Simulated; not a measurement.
# Rh: a line through an energy map, part 2 of 2

One line of a two-coordinate grid on Rh (P6_3/mmc, No. 194; 2 atoms in the cell): lattice constant a (and b) is varied, at lattice constant c = 4.185 Å.

DFT PBEsol, scalar-relativistic, plane waves, PAW. Earlier steps stand in the parts before.

### Step 8. Grid point (2.752 Å, 4.185 Å)

This is Rh in the hcp structure; at room conditions it is fcc.

Contents of input.yaml:

```yaml
crystal:
  lattice:
    - [2.7516, 0.0, 0.0]
    - [-1.3758, 2.3829555011, 0.0]
    - [0.0, 0.0, 4.185]
  atoms:
    - { symbol: Rh, position: [0.6666666667, 0.3333333333, 0.75] }
    - { symbol: Rh, position: [0.3333333333, 0.6666666667, 0.25] }
basis:
  ecutwfc: 420
kpoints:
  mp_grid: { grid: [18, 18, 10] }
hamiltonian:
  xc: pbesol
  pseudopotentials: { kind: paw, paw: { folder: soft_1 } }
scf:
  occupations: { method: gaussian, width: 0.15 }
output:
  forces: true
  stress: true
  eigenvalues: true
  write_density: true
  write_potential: true
  elf: true
  volumetric_format: npy
```

On the command line:

```bash
$ dft run input.yaml --threads 1 --pin off --max-ram 2048MiB --backend cpu --events-out ev --progress --plain --runs-dir out
```

The log of the run, shortened:

```text
[...]
SCF converged after 6 iterations
Free energy (F): -12677.461889 eV
[...]
E sigma→0 (E₀):  -12677.442255 eV
Entropy (-TS):   -0.039268 eV (-19.634 meV/atom)
Fermi energy:    22.450288 eV
[...]
--- Forces (eV/Å), atoms counted from 1 ---
  atom   1  Rh    -0.00000000    -0.00000000     0.00000000
  atom   2  Rh     0.00000000     0.00000000     0.00000000
[...]
--- Stress (GPa, compression-positive) ---
       -7.276850       0.000000       0.000000
        0.000000      -7.276850       0.000000
        0.000000       0.000000       8.666094
  P = ⅓ Tr σ = -1.9625 GPa (-19.625 kbar)
--- Band table (eV; the first three rows and the last of 222) ---
  k-point 0: bands = ["-56.4834", "-56.3309", "-24.8320", "-24.1057", "-24.1057", "-23.9580", "-23.9548", "-23.9548", "14.2686", "16.1190", "19.3308", "19.3308", "19.7811", "19.9863", "19.9863", "20.0725", "20.0725", "22.5584", "22.5584", "23.7312", "31.9257"]
[...]
```

Wall time 14 s (1 thread of Arm Neoverse N1, shared host); peak memory 0.36 GiB.

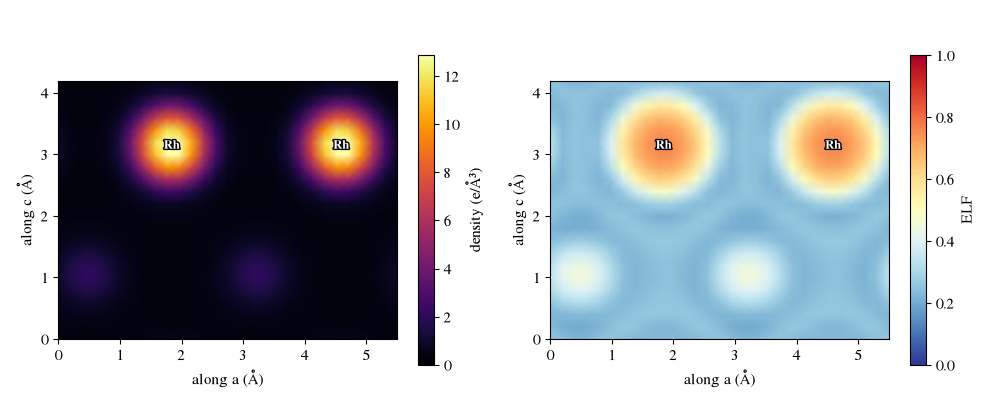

Density (left) and ELF (right) in a lattice plane of the grid's cell (edges 2.75 and 4.18 Å, at 0.333 of the third edge), which holds Rh. Only atoms in the plane are labelled. Both are smooth fields of the valence electrons: close to the nuclei they are not physical.

That is 28 meV/atom from the zero.

### Step 9. Variant: xc rpbe, preconditioner none, ecutwfc left out

Contents of input.yaml:

```yaml
crystal:
  lattice:
    - [2.7516, 0.0, 0.0]
    - [-1.3758, 2.3829555011, 0.0]
    - [0.0, 0.0, 4.185]
  atoms:
    - { symbol: Rh, position: [0.6666666667, 0.3333333333, 0.75] }
    - { symbol: Rh, position: [0.3333333333, 0.6666666667, 0.25] }
kpoints:
  mp_grid: { grid: [18, 18, 10] }
hamiltonian:
  xc: rpbe
  pseudopotentials: { kind: paw, paw: { folder: soft_1 } }
scf:
  occupations: { method: gaussian, width: 0.15 }
  mixing: { preconditioner: none }
output:
  forces: true
  eigenvalues: true
  stress: true
```

On the command line:

```bash
$ dft run input.yaml --threads 1 --pin off --max-ram 2048MiB --backend cpu --events-out ev --progress --plain --runs-dir out
```

The log of the run, shortened:

```text
Warning: RAYON_NUM_THREADS=1 ignored (pool sized by the plan → 1); use --threads N
[...]
Pseudopotentials: kind: paw
Pseudopotential: Rh, paw, valence charge 17, recommended cutoff 420 eV (normal), <dir>
Functional definition: RPBE
[...]
Crystal: 2 atoms, lattice volume = 27.441 Å³
Basis set: ecut = 420 eV, 535 PW (Γ), exchange–correlation on 40×40×60 points (8 copies of the dense FFT grid, shifted against one another)
Bands: 21, of which v1, the nominal top of the filled ones, is band 17 counted from 1 (16 counted from 0)
Symmetry: 24 space group operations
Space group: P63/mmc (ITA 194), of the structure as read, at distance tolerance 3.0e-5 Å
k-points: 222 of 3240
[...]
SCF iter   1: F=—  HF=-12821.473917 eV  |F-HF|=—  |Δ(HF+E_count)|=         —  Δρ=1.02e-1  dr2=2.73e0  ethr=3.10e-3  ⟨swp⟩=4.3  Hψ=17337  notcnv=0
[...]
SCF iter   7: F=-12820.684658 eV  HF=-12820.684658 eV  |F-HF|=3.03e-9  |Δ(HF+E_count)|=   6.83e-8  Δρ=4.81e-6  dr2=4.65e-9  ethr=2.94e-10  ⟨swp⟩=4.0  Hψ=15347  notcnv=0
[...]
SCF converged after 7 iterations
Free energy (F): -12820.684658 eV
[...]
E sigma→0 (E₀):  -12820.664834 eV
Entropy (-TS):   -0.039649 eV (-19.824 meV/atom)
Fermi energy:    22.682008 eV
[...]
--- Forces (eV/Å), atoms counted from 1 ---
  atom   1  Rh    -0.00000000    -0.00000000     0.00000000
  atom   2  Rh     0.00000000     0.00000000     0.00000000
[...]
--- Stress (GPa, compression-positive) ---
        8.023639      -0.000000       0.000000
        0.000000       8.023639       0.000000
        0.000000       0.000000      24.849900
  P = ⅓ Tr σ = 13.6324 GPa (136.324 kbar)
--- Band table (eV; the first three rows and the last of 222) ---
  k-point 0: bands = ["-56.3134", "-56.1617", "-24.6409", "-23.9202", "-23.9202", "-23.7730", "-23.7703", "-23.7703", "14.6279", "16.4107", "19.5868", "19.5868", "20.0319", "20.2359", "20.2359", "20.3204", "20.3204", "22.7886", "22.7886", "24.0723", "32.2438"]
[...]
```

Wall time 11 s (1 thread of Arm Neoverse N1, shared host); peak memory 0.35 GiB.

| run | ending | energy change | pressure (GPa) | gap (eV) | force (eV/Å) | cycles | time |
| --- | --- | --- | --- | --- | --- | --- | --- |
| step 8 | converged | - | -2.0 | 0.00 | 0.00 | 6 | 14 s |
| variant | converged | not comparable | 13.6 | 0.00 | 0.00 | 7 | 11 s |

A change of functional puts the total energy on another scale; the pressure goes from -2.0 to 13.6 GPa. At this fixed cell a higher pressure means that this functional prefers a larger volume than the reference.

### Step 10. Grid point (2.814 Å, 4.185 Å)

Changes to input.yaml since step 8:

```diff
@@ -2,4 +2,4 @@
   lattice:
-    - [2.7516, 0.0, 0.0]
-    - [-1.3758, 2.3829555011, 0.0]
+    - [2.8143, 0.0, 0.0]
+    - [-1.40715, 2.4372552939, 0.0]
     - [0.0, 0.0, 4.185]
@@ -21,5 +21 @@
   eigenvalues: true
-  write_density: true
-  write_potential: true
-  elf: true
-  volumetric_format: npy
```

On the command line:

```bash
$ dft run input.yaml --threads 1 --pin off --max-ram 2048MiB --backend cpu --events-out ev --progress --plain --runs-dir out
```

The log of the run, shortened:

```text
Warning: <dir> the record states the generating functional pbe (its physics header spells it `PBE`), which answers neither for hamiltonian.xc's functional nor for the pbesol family's — results may be inconsistent (PPs are generated against a specific XC)
Warning: RAYON_NUM_THREADS=1 ignored (pool sized by the plan → 1); use --threads N
[...]
Pseudopotentials: kind: paw
Pseudopotential: Rh, paw, valence charge 17, recommended cutoff 420 eV (normal), <dir>
Functional definition: PBEsol
[...]
Crystal: 2 atoms, lattice volume = 28.706 Å³
Basis set: ecut = 420 eV, 577 PW (Γ), exchange–correlation on 40×40×60 points (8 copies of the dense FFT grid, shifted against one another)
Bands: 21, of which v1, the nominal top of the filled ones, is band 17 counted from 1 (16 counted from 0)
Symmetry: 24 space group operations
Space group: P63/mmc (ITA 194), of the structure as read, at distance tolerance 3.1e-5 Å
k-points: 222 of 3240
[...]
SCF iter   1: F=—  HF=-12678.516105 eV  |F-HF|=—  |Δ(HF+E_count)|=         —  Δρ=1.16e-1  dr2=3.78e0  ethr=3.10e-3  ⟨swp⟩=4.3  Hψ=17292  notcnv=0
[...]
SCF iter   6: F=-12677.360225 eV  HF=-12677.360225 eV  |F-HF|=5.30e-8  |Δ(HF+E_count)|=   7.12e-7  Δρ=2.49e-5  dr2=7.12e-8  ethr=2.94e-10  ⟨swp⟩=3.0  Hψ=20106  notcnv=0
[...]
SCF converged after 6 iterations
Free energy (F): -12677.360225 eV
[...]
E sigma→0 (E₀):  -12677.338011 eV
Entropy (-TS):   -0.044428 eV (-22.214 meV/atom)
Fermi energy:    21.172822 eV
[...]
--- Forces (eV/Å), atoms counted from 1 ---
  atom   1  Rh     0.00000000     0.00000000     0.00000000
  atom   2  Rh     0.00000000    -0.00000000    -0.00000000
[...]
--- Stress (GPa, compression-positive) ---
      -17.853060       0.000000      -0.000000
        0.000000     -17.853060       0.000000
       -0.000000       0.000000      -0.976010
  P = ⅓ Tr σ = -12.2274 GPa (-122.274 kbar)
--- Band table (eV; the first three rows and the last of 222) ---
  k-point 0: bands = ["-57.6195", "-57.4828", "-25.9366", "-25.2848", "-25.2848", "-25.1518", "-25.1384", "-25.1384", "13.3329", "15.2201", "18.2611", "18.2611", "18.8151", "18.8151", "18.8597", "18.9124", "18.9124", "21.2819", "21.2819", "22.7371", "30.5303"]
[...]
```

Run time: 11 s. Hardware: 1 thread of Arm Neoverse N1, shared host; peak memory 0.36 GiB.

That is 79 meV/atom from the zero.

### Step 11. The run at (2.877 Å, 4.185 Å)

Changes to input.yaml since step 10:

```diff
@@ -2,4 +2,4 @@
   lattice:
-    - [2.8143, 0.0, 0.0]
-    - [-1.40715, 2.4372552939, 0.0]
+    - [2.8771, 0.0, 0.0]
+    - [-1.43855, 2.4916416892, 0.0]
     - [0.0, 0.0, 4.185]
```

On the command line:

```bash
$ dft run input.yaml --threads 1 --pin off --max-ram 2048MiB --backend cpu --events-out ev --progress --plain --runs-dir out
```

The log of the run, shortened:

```text
Warning: <dir> the record states the generating functional pbe (its physics header spells it `PBE`), which answers neither for hamiltonian.xc's functional nor for the pbesol family's — results may be inconsistent (PPs are generated against a specific XC)
Warning: RAYON_NUM_THREADS=1 ignored (pool sized by the plan → 1); use --threads N
[...]
Pseudopotentials: kind: paw
Pseudopotential: Rh, paw, valence charge 17, recommended cutoff 420 eV (normal), <dir>
Functional definition: PBEsol
[...]
Crystal: 2 atoms, lattice volume = 30.001 Å³
Basis set: ecut = 420 eV, 577 PW (Γ), exchange–correlation on 40×40×60 points (8 copies of the dense FFT grid, shifted against one another)
Bands: 21, of which v1, the nominal top of the filled ones, is band 17 counted from 1 (16 counted from 0)
Symmetry: 24 space group operations
Space group: P63/mmc (ITA 194), of the structure as read, at distance tolerance 3.1e-5 Å
k-points: 222 of 3240
[...]
SCF iter   1: F=—  HF=-12678.343964 eV  |F-HF|=—  |Δ(HF+E_count)|=         —  Δρ=1.13e-1  dr2=3.88e0  ethr=3.10e-3  ⟨swp⟩=4.3  Hψ=17224  notcnv=0
[...]
SCF iter   7: F=-12677.183358 eV  HF=-12677.183358 eV  |F-HF|=1.34e-9  |Δ(HF+E_count)|=   8.80e-9  Δρ=2.79e-6  dr2=1.28e-9  ethr=2.94e-10  ⟨swp⟩=4.1  Hψ=15235  notcnv=0
the search or the solves at the SCF's close seem to have found levels that the self-consistency loop had missed (the run counts 1). By its estimate they hold under 1e-12 electrons; where the run keeps them, the occupations were computed again with them
[...]
SCF converged after 7 iterations
Free energy (F): -12677.183358 eV
[...]
E sigma→0 (E₀):  -12677.159170 eV
Entropy (-TS):   -0.048376 eV (-24.188 meV/atom)
Fermi energy:    19.973541 eV
[...]
--- Forces (eV/Å), atoms counted from 1 ---
  atom   1  Rh    -0.00000000     0.00000000     0.00000000
  atom   2  Rh     0.00000000    -0.00000000    -0.00000000
[...]
--- Stress (GPa, compression-positive) ---
      -25.443887       0.000000      -0.000000
        0.000000     -25.443887       0.000000
       -0.000000       0.000000      -8.891710
  P = ⅓ Tr σ = -19.9265 GPa (-199.265 kbar)
--- Band table (eV; the first three rows and the last of 222) ---
[... band rows left out ...]
[...]
```

Wall time 14 s (1 thread of Arm Neoverse N1, shared host); peak memory 0.37 GiB.

On the map this point reads 168 meV/atom.

### Step 12. Results

This closing draws on all 2 parts.

| lattice constant a (and b) (Å) | step | energy (meV/atom) | slope (meV/atom per Å) | pressure (GPa) |
| --- | --- | --- | --- | --- |
| 2.501 | 3 | 495 | −5052 | 83 |
| 2.563 | 4 | 240 | −3151 | 53 |
| 2.626 | 5 | 91 | −1640 | 29 |
| 2.689 | 6 | 27 | −453 | 12 |
| 2.752 | 8 | 28 | 453 | −2 |
| 2.814 | 10 | 79 | 1137 | −12 |
| 2.877 | 11 | 168 | 1656 | −20 |

Energies count from the relaxed crystal. Slopes come from the forces (and the stress, where the cell changes), not from differences of energies.

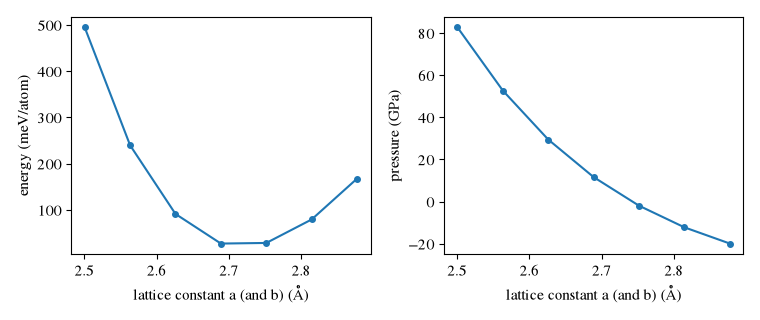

Energy and pressure along the line.

| run | outcome |
| --- | --- |
| step 7, run with ecutrho_ratio 6, spin_polarized true, ecutwfc left out (against step 6) | +0.1 meV/atom |
| step 9, run with xc rpbe, preconditioner none, ecutwfc left out (against step 8) | converged; the pressure goes from -2.0 to 13.6 GPa |

**Reading.** Along the line the energy is lowest at 2.689 Å, 27 meV/atom from the zero. Energies and slopes round the minimum, fitted together, put the minimum at 2.7180 Å, with a curvature of about 15000 meV/atom per Å². The highest point computed, at 2.501 Å, lies 468 meV/atom above the lowest. This is one cut through a surface in two coordinates; the map's lowest point lies off it.
